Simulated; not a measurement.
# Trilayer GeS in a field along the normal: induced dipole (PBEsol)

A gate puts a field across trilayer GeS. How large is the induced dipole, and what happens to the gap?

All values are computed: unnamed code, PBEsol, plane waves, no spin–orbit coupling; sawtooth field with a dipole correction, atoms held at their zero-field places, cell area 15.67 Å². The field is the one in the vacuum. Energy changes count from the zero-field run.

| field (V/Å) | dipole (e·Å) | energy change (meV) | gap on the path (eV) |
| --- | --- | --- | --- |
| 0.05 | 0.062 | -1.6 | 1.30 |
| 0.1 | ? | ? | ? |
| 0.2 | 0.248 | -24.8 | 1.28 |
| 0.3 | 0.372 | -55.8 | 1.25 |
| 0.4 | 0.496 | -99.2 | 1.21 |

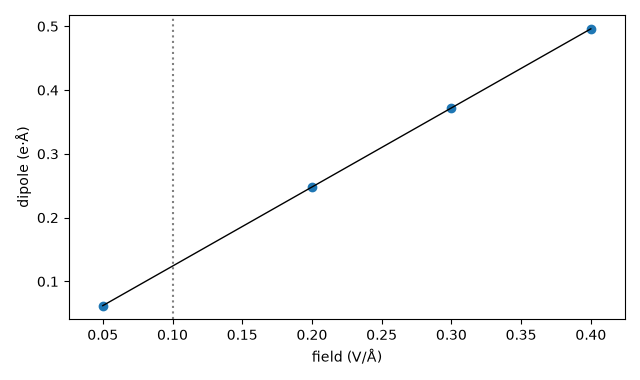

The shown rows (points), the fit (line) and the place of the withheld row (dotted).

**Fit.** A least-squares line through the shown values, as rounded, is dipole = 0.000 + 1.24 × field (V/Å); it misses them by 0.000 e·Å at most. The fit misses the rows by 0.000 e·Å on average, and their plain mean by 0.140 e·Å, so the fit does better. The slope is the electronic polarisability of the cell, α = 1.24 e·Å²/V. It also sets the energy, −αF²/2 for a sheet without a dipole of its own: -99.2 meV at 0.4 V/Å. From the weakest to the strongest field the gap on the path changes by -0.09 eV, since the field shifts the levels of one sheet against the other.

**The withheld row.** The prediction is 0.000 + 1.24 × (0.1) = 0.124 e·Å. The run gave dipole 0.124 e·Å, energy change -6.2 meV, gap on the path 1.30 eV. The miss in dipole is +0.000 e·Å, within the scatter of the fitted rows. The mean of the shown rows would have missed by -0.170 e·Å.

Ions don't move, so the lattice part of the screening is missing; semilocal functionals overestimate polarisabilities somewhat.

Measured cost of this study's runs, whether or not they are used above (GeS, 12 atoms, cutoff 420 eV), all on 4 threads of Intel Xeon at 2.50GHz (Skylake/Cascade Lake), shared host:

| run | level | k-mesh | runs | wall time |
| --- | --- | --- | --- | --- |
| relaxation of atoms | PBEsol+D3(BJ) | 6×6×1 | 1 | 1.8 min |
| SCF, states at listed k-points and DOS | PBEsol | 8×6×1 | 1 | 89 s |
| SCF and bands | PBEsol | 8×6×1 | 5 | 1.7 to 1.8 min each |
